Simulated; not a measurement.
# λ, α²F and ρ(T) of Bi2Pt (Pa-3)

How good a conductor is Bi2Pt (Pa-3) when only phonons scatter, and how much computing does the answer need?

Calculated with an electronic-structure code; DFT PBEsol, scalar-relativistic, plane waves, PAW; PAW set soft_1.

**Measured values to reproduce.**

For PtBi2 (self-flux grown single crystal), “Low-temperature thermal expansion of the topological material candidates beta-PtBi2 and beta-Bi2Pd” (2022, arxiv:2204.02327) gives, by relaxation calorimetry, low-temperature polynomial fit: Sommerfeld coefficient γ (electronic specific heat coefficient per mole formula unit) 2 mJ/(mol K²).

**1. The structure**

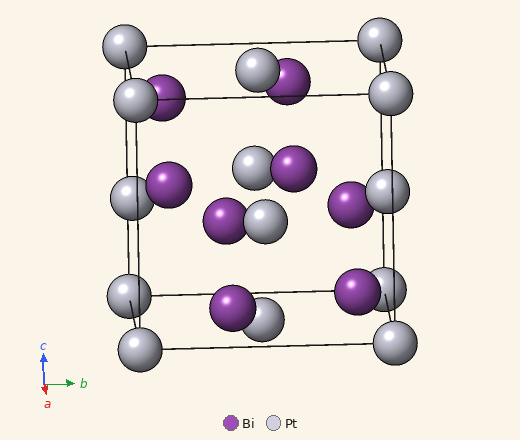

Start, viewed slightly off an axis; bismuth purple, platinum light grey. Some periodic images of atoms are drawn too.

Coordinates:

```cif
data_structure
_symmetry_space_group_name_H-M 'Pa-3'
_symmetry_Int_Tables_number 205
_cell_length_a 6.7014
_cell_length_b 6.7014
_cell_length_c 6.7014
_cell_angle_alpha 90.000
_cell_angle_beta 90.000
_cell_angle_gamma 90.000
_cell_volume 300.95
loop_
_atom_site_label
_atom_site_type_symbol
_atom_site_symmetry_multiplicity
_atom_site_Wyckoff_symbol
_atom_site_fract_x
_atom_site_fract_y
_atom_site_fract_z
_atom_site_occupancy
Bi1 Bi 8 c 0.37100 0.37100 0.37100 1
Pt1 Pt 4 a 0.00000 0.00000 0.00000 1
```

**2. Relaxing cell and atoms**

Lattice constant and positions set the bands and the force constants, so the cell is relaxed first.

File input.yaml:

```yaml
crystal:
  lattice:
    - [6.7014, 0.0, 0.0]
    - [0.0, 6.7014, 0.0]
    - [0.0, 0.0, 6.7014]
  atoms:
    - { symbol: Bi, position: [0.371, 0.371, 0.371] }
    - { symbol: Bi, position: [0.129, 0.629, 0.871] }
    - { symbol: Bi, position: [0.871, 0.129, 0.629] }
    - { symbol: Bi, position: [0.629, 0.871, 0.129] }
    - { symbol: Bi, position: [0.629, 0.629, 0.629] }
    - { symbol: Bi, position: [0.871, 0.371, 0.129] }
    - { symbol: Bi, position: [0.129, 0.871, 0.371] }
    - { symbol: Bi, position: [0.371, 0.129, 0.871] }
    - { symbol: Pt, position: [0.0, 0.0, 0.0] }
    - { symbol: Pt, position: [0.5, 0.0, 0.5] }
    - { symbol: Pt, position: [0.5, 0.5, 0.0] }
    - { symbol: Pt, position: [0.0, 0.5, 0.5] }
kpoints:
  mp_grid: { grid: [4, 4, 4] }
hamiltonian:
  xc: pbesol
  pseudopotentials: { kind: paw, paw: { folder: soft_1 }, xc_functional: pbe }
scf:
  occupations: { method: gaussian, width: 0.1 }
output:
  forces: true
  stress: true
  eigenvalues: true
relax:
  adjacent_minimum: "off"
  f_tol: 0.005
  max_steps: 80
  cell: { stress_tol: 0.05 }
```

Started as:

```bash
> dft run input.yaml --threads 8 --pin off --max-ram 20480MiB --backend cpu --events-out ev --progress --plain --runs-dir out
```

Numbers of over 12 decimals in the logs are rounded to 6 here.

The log of the run:

```text
Engine: dft, aarch64-unknown-linux-gnu
Pseudopotentials: kind: paw
Pseudopotential: Bi, paw, valence charge 15, recommended cutoff 420 eV (normal), soft_1/Bi.paw
Pseudopotential: Pt, paw, valence charge 18, recommended cutoff 420 eV (normal), soft_1/Pt.paw
Functional definition: PBEsol
  exchange = pbesol_x
  correlation = pbesol_c
Crystal: 12 atoms, lattice volume = 300.952 Å³
Basis set: ecut = 420 eV, 5887 PW (Γ), exchange–correlation on 90×90×90 points (8 copies of the dense FFT grid, shifted against one another)
Bands: 116, of which v1, the nominal top of the filled ones, is band 96 counted from 1 (95 counted from 0)
Symmetry: 24 space group operations
Space group: Pa-3 (ITA 205), of the structure as read, at distance tolerance 6.7e-5 Å
k-points: 11 of 64
Non-local potential: Bi, projectors of the file, l = 0: 2, l = 1: 2, l = 2: 2, l = 3: 1
Non-local potential: Pt, projectors of the file, l = 0: 3, l = 1: 2, l = 2: 2, l = 3: 1
PAW form: soft (Blöchl's): semilocal exchange-correlation on the pseudo side does not see the compensation charge
PAW frozen core: Bi, regenerated for the run's functional, and the local potential with it (the file was generated under x = pbe(κ = 0.804, μ = 0.219515), c = pbe(β = 0.066725))
PAW frozen core: Pt, regenerated for the run's functional, and the local potential with it (the file was generated under x = pbe(κ = 0.804, μ = 0.219515), c = pbe(β = 0.066725))
PAW one-centre angular grid: Bi, 590 points (default); XC on 64 Gauss nodes
PAW one-centre angular grid: Pt, 590 points (default); XC on 64 Gauss nodes
Initial density: superposition of atomic densities (chi_scale 0.1, normalization cell, long waves kept (reshape's long-wave potential 0.00 eV rms))
Initial wavefunctions: pseudopotential atomic-orbital guess
Functional: x = pbesol(κ = 0.804, μ = 0.123457), c = pbesol(β = 0.046)
SCF iter   1: F=—  HF=-147504.588058 eV  |F-HF|=—  |Δ(HF+E_count)|=         —  Δρ=7.74e-2  dr2=2.49e1  ethr=3.10e-3  ⟨swp⟩=6.1  Hψ=4934  notcnv=0  defer=22
preconditioner: auto → Resta (q_TF=auto, 2.531 Å⁻¹)  ε∞=3.4  [insulator: Δε(μ)=0.209 eV  Ē_g=17.434 eV  σ=0.100 eV  W_gap=0.65  n_scr=80 (ndim 8)  ℏωp=27.1 eV  f_vac=0.000  D(μ)=1.08/eV (n_scr^D=0)  ε∞_Penn≈3.4]
SCF iter   2: F=—  HF=-147500.855184 eV  |F-HF|=—  |Δ(HF+E_count)|=    3.73e0  Δρ=2.95e-2  dr2=3.59e0  ethr=3.10e-3  ⟨swp⟩=2.0  Hψ=1845  notcnv=0  defer=143
preconditioner: auto → Kerker (q_TF=auto, 2.531 Å⁻¹)  [metal: Δε(μ)=0.080 eV  Ē_g=17.429 eV  σ=0.100 eV  W_gap=0.43  n_scr=80 (ndim 8)  ℏωp=27.1 eV  f_vac=0.000  D(μ)=2.95/eV (n_scr^D=18)]
SCF iter   3: F=—  HF=-147500.299202 eV  |F-HF|=—  |Δ(HF+E_count)|=   5.56e-1  Δρ=5.48e-3  dr2=7.39e-2  ethr=1.87e-3  ⟨swp⟩=2.0  Hψ=1520  notcnv=0  defer=143
SCF iter   4: F=—  HF=-147500.290156 eV  |F-HF|=—  |Δ(HF+E_count)|=   9.05e-3  Δρ=7.27e-4  dr2=2.08e-3  ethr=3.85e-5  ⟨swp⟩=2.8  Hψ=2512  notcnv=0  defer=135
SCF iter   5: F=—  HF=-147500.289890 eV  |F-HF|=—  |Δ(HF+E_count)|=   2.66e-4  Δρ=2.26e-4  dr2=2.79e-4  ethr=1.09e-6  ⟨swp⟩=2.3  Hψ=1637  notcnv=0  defer=135
SCF iter   6: F=—  HF=-147500.289812 eV  |F-HF|=—  |Δ(HF+E_count)|=   7.84e-5  Δρ=6.21e-5  dr2=1.22e-5  ethr=1.46e-7  ⟨swp⟩=2.3  Hψ=2064  notcnv=0  defer=135
SCF iter   7: F=—  HF=-147500.289670 eV  |F-HF|=—  |Δ(HF+E_count)|=   1.42e-4  Δρ=1.86e-5  dr2=1.44e-6  ethr=6.34e-9  ⟨swp⟩=2.3  Hψ=2028  notcnv=0  defer=135
SCF iter   8: F=—  HF=-147500.289670 eV  |F-HF|=—  |Δ(HF+E_count)|=   1.00e-7  Δρ=4.80e-6  dr2=1.06e-7  ethr=7.52e-10  ⟨swp⟩=2.0  Hψ=1585  notcnv=0  defer=135
SCF iter   9: F=-147500.289670 eV  HF=-147500.289670 eV  |F-HF|=1.60e-9  |Δ(HF+E_count)|=   4.42e-9  Δρ=1.26e-6  dr2=5.69e-9  ethr=5.21e-11  ⟨swp⟩=10.5  Hψ=5287  notcnv=0
SCF 1 converged in 9 iterations: F = -147500.289670 eV  dr2 = 5.69e-9
  greatest PAW one-centre occupation: 1.000 electrons in one spin orbital (limit 2), on the Pt atom at site 11 (counted from 0), in its partial waves of l = 0
relax step   1: F+E_penalty+E_count = -147500.28966967 eV  Δ(F+E_penalty+E_count) = +0.000e0 eV  max|allowed force component| = 6.544e-2 eV/Å  Δτ_max = 0.0000 Å  P = +0.773 GPa  Ω = 300.952 Å³  (9 SCF iters, dr2 threshold 1.00e-7 eV, accepted)
Crystal: 12 atoms, lattice volume = 308.112 Å³
Basis set: ecut = 420 eV, 6031 PW (Γ), exchange–correlation on 90×90×90 points (8 copies of the dense FFT grid, shifted against one another)
Initial density: handed on by an earlier stage of this run
Initial wavefunctions: those handed on with the density
iter 1 solved again at ethr=2.28e-5 eV; its pass at ethr=3.10e-3 eV (dr2=4.38e-2 eV) is discarded
SCF iter   1: F=—  HF=-147500.245978 eV  |F-HF|=—  |Δ(HF+E_count)|=         —  Δρ=3.14e-3  dr2=4.54e-2  ethr=2.28e-5  ⟨swp⟩=1.9  Hψ=5519  notcnv=0
preconditioner: auto → Resta (q_TF=auto, 2.521 Å⁻¹)  ε∞=3.4  [insulator: Δε(μ)=0.146 eV  Ē_g=17.263 eV  σ=0.100 eV  W_gap=0.67  n_scr=80 (ndim 8)  ℏωp=26.8 eV  f_vac=0.000  D(μ)=2.07/eV (n_scr^D=6)  ε∞_Penn≈3.4]
SCF iter   2: F=—  HF=-147500.240101 eV  |F-HF|=—  |Δ(HF+E_count)|=   5.88e-3  Δρ=1.42e-3  dr2=8.72e-3  ethr=2.28e-5  ⟨swp⟩=1.0  Hψ=1276  notcnv=0
SCF iter   3: F=—  HF=-147500.239093 eV  |F-HF|=—  |Δ(HF+E_count)|=   1.01e-3  Δρ=2.50e-4  dr2=1.76e-4  ethr=4.54e-6  ⟨swp⟩=2.0  Hψ=1432  notcnv=0
SCF iter   4: F=—  HF=-147500.238964 eV  |F-HF|=—  |Δ(HF+E_count)|=   1.29e-4  Δρ=3.34e-5  dr2=3.55e-6  ethr=9.17e-8  ⟨swp⟩=2.0  Hψ=1687  notcnv=0
iter 5 did not close the SCF: its close was put off for the readings that it lacked (scf_convergence_deferred on its scf_iter line)
SCF iter   5: F=-147500.238964 eV  HF=-147500.238964 eV  |F-HF|=3.48e-7  |Δ(HF+E_count)|=   5.78e-7  Δρ=1.00e-5  dr2=4.34e-7  ethr=1.85e-9  ⟨swp⟩=2.0  Hψ=2298  notcnv=0
SCF iter   6: F=-147500.238964 eV  HF=-147500.238964 eV  |F-HF|=1.72e-9  |Δ(HF+E_count)|=   6.18e-8  Δρ=1.47e-6  dr2=8.69e-9  ethr=2.26e-10  ⟨swp⟩=2.9  Hψ=4219  notcnv=0
SCF 2 converged in 6 iterations: F = -147500.238964 eV  dr2 = 8.69e-9
relax step   2: F+E_penalty+E_count = -147500.23896429 eV  Δ(F+E_penalty+E_count) = +5.071e-2 eV  max|allowed force component| = 1.555e-1 eV/Å  Δτ_max = 0.0433 Å  P = -1.470 GPa  Ω = 308.112 Å³  energy of the carried Pulay correction = -1.074e-3 eV  (6 SCF iters, dr2 threshold 1.20e-6 eV, rejected (line search))
Crystal: 12 atoms, lattice volume = 303.413 Å³
iter 1 solved again at ethr=1.06e-5 eV; its pass at ethr=3.10e-3 eV (dr2=2.03e-2 eV) is discarded
SCF iter   1: F=—  HF=-147500.302699 eV  |F-HF|=—  |Δ(HF+E_count)|=         —  Δρ=2.11e-3  dr2=1.98e-2  ethr=1.06e-5  ⟨swp⟩=1.5  Hψ=5475  notcnv=0
[...]
SCF iter   7: F=—  HF=-147500.299531 eV  |F-HF|=—  |Δ(HF+E_count)|=   1.92e-9  Δρ=6.51e-7  dr2=1.78e-9  ethr=1.12e-11  ⟨swp⟩=2.0  Hψ=2163  notcnv=0
SCF iter   8: F=—  HF=-147500.299531 eV  |F-HF|=—  |Δ(HF+E_count)|=  8.73e-11  Δρ=1.84e-7  dr2=1.46e-10  ethr=1.00e-12  ⟨swp⟩=2.4  Hψ=2169  notcnv=0
SCF iter   9: F=-147500.299531 eV  HF=-147500.299531 eV  |F-HF|=5.82e-11  |Δ(HF+E_count)|=  2.91e-11  Δρ=5.76e-8  dr2=1.21e-11  ethr=1.00e-12  ⟨swp⟩=4.1  Hψ=3712  notcnv=0
SCF 3 converged in 9 iterations: F = -147500.299531 eV  dr2 = 1.21e-11
relax step   3: F+E_penalty+E_count = -147500.29953147 eV  Δ(F+E_penalty+E_count) = -9.862e-3 eV  max|allowed force component| = 9.469e-3 eV/Å  Δτ_max = 0.0126 Å  P = -0.051 GPa  Ω = 303.413 Å³  energy of the carried Pulay correction = -3.722e-4 eV  (9 SCF iters, accepted)
[...]
relax step   4: F+E_penalty+E_count = -147500.29965446 eV  Δ(F+E_penalty+E_count) = -1.230e-4 eV  max|allowed force component| = 3.733e-3 eV/Å  Δτ_max = 0.0024 Å  P = -0.026 GPa  Ω = 303.344 Å³  energy of the carried Pulay correction = -3.617e-4 eV  (6 SCF iters, dr2 threshold 6.60e-9 eV, accepted)
Initial wavefunctions: pseudopotential atomic-orbital guess (no wavefunctions were taken with the density)
iter 1 solved again at ethr=5.85e-8 eV; its pass at ethr=3.10e-3 eV (dr2=1.12e-4 eV) is discarded
SCF iter   1: F=—  HF=-147500.299877 eV  |F-HF|=—  |Δ(HF+E_count)|=         —  Δρ=1.88e-4  dr2=2.23e-6  ethr=5.85e-8  ⟨swp⟩=3.2  Hψ=8037  notcnv=0
preconditioner: auto → Kerker (q_TF=auto, 2.528 Å⁻¹)  [metal: Δε(μ)=0.113 eV  Ē_g=17.355 eV  σ=0.100 eV  W_gap=0.45  n_scr=80 (ndim 8)  ℏωp=27.0 eV  f_vac=0.000  D(μ)=2.92/eV (n_scr^D=6)]
SCF iter   2: F=—  HF=-147500.299883 eV  |F-HF|=—  |Δ(HF+E_count)|=   5.84e-6  Δρ=9.51e-5  dr2=5.73e-7  ethr=1.16e-9  ⟨swp⟩=2.6  Hψ=2155  notcnv=0
SCF iter   3: F=—  HF=-147500.299933 eV  |F-HF|=—  |Δ(HF+E_count)|=   4.98e-5  Δρ=3.04e-7  dr2=1.86e-10  ethr=2.98e-10  ⟨swp⟩=1.0  Hψ=1276  notcnv=0
iter 4 did not close the SCF: its close was put off for the readings that it lacked (scf_convergence_deferred on its scf_iter line)
SCF iter   4: F=-147500.299933 eV  HF=-147500.299933 eV  |F-HF|=0.00e0  |Δ(HF+E_count)|=  2.33e-10  Δρ=9.10e-8  dr2=1.42e-11  ethr=1.00e-12  ⟨swp⟩=2.3  Hψ=1920  notcnv=0
iter 5 did not close the SCF: its close was put off for the readings that it lacked (scf_convergence_deferred on its scf_iter line)
SCF iter   5: F=-147500.299933 eV  HF=-147500.299933 eV  |F-HF|=0.00e0  |Δ(HF+E_count)|=  5.82e-11  Δρ=1.73e-8  dr2=6.06e-13  ethr=1.00e-12  ⟨swp⟩=1.0  Hψ=1276  notcnv=0
iter 6 did not close the SCF: its close was put off for the readings that it lacked (scf_convergence_deferred on its scf_iter line)
SCF iter   6: F=-147500.299933 eV  HF=-147500.299933 eV  |F-HF|=2.91e-11  |Δ(HF+E_count)|=  2.91e-11  Δρ=3.44e-9  dr2=5.10e-14  ethr=1.00e-12  ⟨swp⟩=1.0  Hψ=1276  notcnv=0
iter 7 did not close the SCF: its close was put off for the readings that it lacked (scf_convergence_deferred on its scf_iter line)
SCF iter   7: F=-147500.299933 eV  HF=-147500.299933 eV  |F-HF|=2.91e-11  |Δ(HF+E_count)|=  5.82e-11  Δρ=1.41e-9  dr2=9.76e-15  ethr=1.00e-12  ⟨swp⟩=1.0  Hψ=1276  notcnv=0
SCF iter   8: F=-147500.299933 eV  HF=-147500.299933 eV  |F-HF|=0.00e0  |Δ(HF+E_count)|=  2.91e-11  Δρ=3.33e-10  dr2=3.21e-16  ethr=1.00e-12  ⟨swp⟩=1.4  Hψ=2722  notcnv=0
SCF 5 converged in 8 iterations: F = -147500.299933 eV  dr2 = 3.21e-16
  greatest PAW one-centre occupation: 1.000 electrons in one spin orbital (limit 2), on the Pt atom at site 9 (counted from 0), in its partial waves of l = 0
relax step   5: F+E_penalty+E_count = -147500.29993299 eV  Δ(F+E_penalty+E_count) = -2.785e-4 eV  max|allowed force component| = 3.738e-3 eV/Å  Δτ_max = 0.0000 Å  P = -0.027 GPa  Ω = 303.344 Å³  stress off target by 2.67e-2 GPa  SCF on the basis re-selected at this cell (its energy is not comparable with the rows above)  (8 SCF iters)
basis re-selected at this cell: Δ(F+E_penalty+E_count) = -2.785e-4 eV, ΔP = -0.000 GPa vs the last step (what re-selecting the basis moved, of the pressure what is left beyond the Pulay correction that the steps carried, after the strain that the cell walked since its last selection, with what the two solves' SCF thresholds leave and, on support functions, any second-order correction that the steps lacked; it is no m [...]
SCF converged after 8 iterations
Free energy (F): -147500.299933 eV
Harris-Foulkes:  -147500.299933 eV  (|F-HF|=0.00e0)
Internal energy: -147500.285326 eV  (E = F + TS)
E sigma→0 (E₀):  -147500.292630 eV
Entropy (-TS):   -0.014607 eV (-1.217 meV/atom)
Fermi energy:    13.950655 eV
--- Per-component energies (eV) ---
  E_band       = -1564.994330
  E_kinetic    = 4435.543233
  E_local      = -18193.086141  (includes V_loc(G=0)·N_el)
  E_nonlocal   = 4114.819589
  E_hartree    = 6935.996697
  E_xc         = -2126.766695
  E_vxc        = -2131.663746  (∫ρ·V_xc dr)
  E_paw        = -121471.261693  (= ΣΔE_a)
  E_vpaw       = -3662.606505  (= ΣTr[D̂ρ^β])
  E_aug_tail   = 0.005846  (compensation charges beyond the density's cutoff)
  E_ewald      = -21197.402642
  E_core_change = 1.866479  (= ΣΔE_core)
  E_smearing   = -0.014607  (= −TS)
  E_closure    = -0.000000  (closes the sum)
  Σ components = -147500.299933   (vs F -147500.299933, Δ=0.00e0)
--- Forces (eV/Å), atoms counted from 1 ---
  atom   1  Bi    -0.00373767    -0.00373767    -0.00373767
  atom   2  Bi     0.00373767     0.00373767    -0.00373767
  atom   3  Bi    -0.00373767     0.00373767     0.00373767
  atom   4  Bi     0.00373767    -0.00373767     0.00373767
  atom   5  Bi     0.00373767     0.00373767     0.00373767
  atom   6  Bi    -0.00373767    -0.00373767     0.00373767
  atom   7  Bi     0.00373767    -0.00373767    -0.00373767
  atom   8  Bi    -0.00373767     0.00373767    -0.00373767
  atom   9  Pt     0.00000000    -0.00000000     0.00000000
  atom  10  Pt     0.00000000    -0.00000000     0.00000000
  atom  11  Pt    -0.00000000    -0.00000000     0.00000000
  atom  12  Pt    -0.00000000    -0.00000000    -0.00000000
  max |Σ_I F_I| component: 1.73e-17 eV/Å
--- Stress (GPa, compression-positive) ---
       -0.026658      -0.000000       0.000000
       -0.000000      -0.026658       0.000000
        0.000000       0.000000      -0.026658
  P = ⅓ Tr σ = -0.0267 GPa (-0.267 kbar)
--- Band table (eV; the first three rows and the last of 11) ---
  k-point 0: bands = [... 92 lower, 12.7748, 13.6277, 13.6277, 13.6277, 13.7706, 13.7706, 13.7706, 14.8694, ... 16 higher]
  k-point 1: bands = [... 92 lower, 12.7411, 13.3201, 13.3663, 13.8406, 13.9533, 14.1476, 14.2826, 15.1776, ... 16 higher]
  k-point 2: bands = [... 92 lower, 12.7661, 12.7661, 13.5081, 13.5081, 14.6267, 14.6267, 15.1814, 15.1814, ... 16 higher]
  k-point 10: bands = [... 92 lower, 13.0753, 13.0753, 13.0753, 13.0753, 13.5379, 13.5379, 13.5379, 13.5379, ... 16 higher]
--- Relaxed structure (4 steps of the walk, 3 accepted, 1 SCFs on fresh bases) ---
  F+E_penalty+E_count = -147500.29993299 eV   max|allowed force component| = 3.738e-3 eV/Å   (the final SCF, on the basis selected at the relaxed cell)
  cell:  # Å, volume = 303.3436 Å³
    - [6.719108, 0, 0.0]
    - [0, 6.719108, 0.0]
    - [0.0, 0.0, 6.719108]
  atoms:
    - { symbol: Bi, position: [0.370119, 0.370119, 0.370119] }
    - { symbol: Bi, position: [0.129881, 0.629881, 0.870119] }
    - { symbol: Bi, position: [0.870119, 0.129881, 0.629881] }
    - { symbol: Bi, position: [0.629881, 0.870119, 0.129881] }
    - { symbol: Bi, position: [0.629881, 0.629881, 0.629881] }
    - { symbol: Bi, position: [0.870119, 0.370119, 0.129881] }
    - { symbol: Bi, position: [0.129881, 0.870119, 0.370119] }
    - { symbol: Bi, position: [0.370119, 0.129881, 0.870119] }
    - { symbol: Pt, position: [0, 0, 0] }
    - { symbol: Pt, position: [0.5, 0, 0.5] }
    - { symbol: Pt, position: [0.5, 0.5, 0] }
    - { symbol: Pt, position: [0, 0.5, 0.5] }
```

Elapsed: 18 s, on 8 threads of Arm Neoverse V1, shared host; peak memory 1.6 GiB.

The steps of the relaxation:

```tsv
step	energy less that of the first step (eV)	largest force component (eV/Å)	pressure (GPa)	volume (Å³)
1	0.0000	0.0654	0.77	300.95
2	0.0507	0.1555	-1.47	308.11
3	-0.0099	0.0095	-0.05	303.41
4	-0.0100	0.0037	-0.03	303.34
5*	-0.0103	0.0037	-0.03	303.34
```

Relaxation steps marked * repeat the geometry before them on a plane-wave basis chosen anew for their cell, so energy and pressure can jump there. Relaxation step 2 was tried and not accepted.

Forces are held to the 24 operations that the run works with; a distortion that breaks them can't arise in this run.

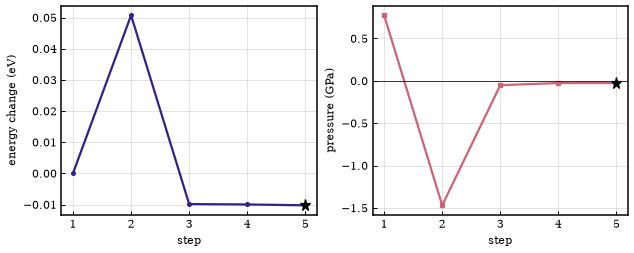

Energy and pressure along the relaxation. Stars mark steps on a basis chosen anew.

```tsv
conventional cell, symmetrised	before	after	change
a (Å)	6.701	6.719	+0.3 %
b (Å)	6.701	6.719	+0.3 %
c (Å)	6.701	6.719	+0.3 %
volume (Å³/atom)	25.08	25.28	+0.8 %
```

The atoms that moved most (Å, as changes of fractional coordinates times the final cell):

```tsv
atom	dx	dy	dz	length
Bi6	-0.006	-0.006	0.006	0.010
Bi7	0.006	-0.006	-0.006	0.010
Bi8	-0.006	0.006	-0.006	0.010
Bi2	0.006	0.006	-0.006	0.010
Bi3	-0.006	0.006	0.006	0.010
Bi4	0.006	-0.006	0.006	0.010
Bi1	-0.006	-0.006	-0.006	0.010
Bi5	0.006	0.006	0.006	0.010
```

The relaxed structure:

```cif
data_structure
_symmetry_space_group_name_H-M 'P 1'
_symmetry_Int_Tables_number 1
_cell_length_a 6.7191
_cell_length_b 6.7191
_cell_length_c 6.7191
_cell_angle_alpha 90.000
_cell_angle_beta 90.000
_cell_angle_gamma 90.000
_cell_volume 303.34
loop_
_atom_site_label
_atom_site_type_symbol
_atom_site_fract_x
_atom_site_fract_y
_atom_site_fract_z
_atom_site_occupancy
Bi1 Bi 0.37012 0.37012 0.37012 1
Bi2 Bi 0.12988 0.62988 0.87012 1
Bi3 Bi 0.87012 0.12988 0.62988 1
Bi4 Bi 0.62988 0.87012 0.12988 1
Bi5 Bi 0.62988 0.62988 0.62988 1
Bi6 Bi 0.87012 0.37012 0.12988 1
Bi7 Bi 0.12988 0.87012 0.37012 1
Bi8 Bi 0.37012 0.12988 0.87012 1
Pt9 Pt 0.00000 0.00000 0.00000 1
Pt10 Pt 0.50000 0.00000 0.50000 1
Pt11 Pt 0.50000 0.50000 0.00000 1
Pt12 Pt 0.00000 0.50000 0.50000 1
```

Numbers from this step:

```
pressure          : -0.02666 GPa
volume per atom   : 25.28 Å³/atom
metallic on mesh  : yes
gap on the k-mesh : 0 eV
```

The largest force is now 0.0037 eV/Å and the largest stress component 0.027 GPa.

(Continued in part 2 of 3.)

[Logs are printed without paths, hosts, clocks, repeated set-up lines and the standing remarks that a program may print on its own settings, such as how far it seeks lower states.]

[Hosts, paths, dates, database ids (printed as entryN), source tags and the programs' standing remarks are cut or masked in the printed files.]
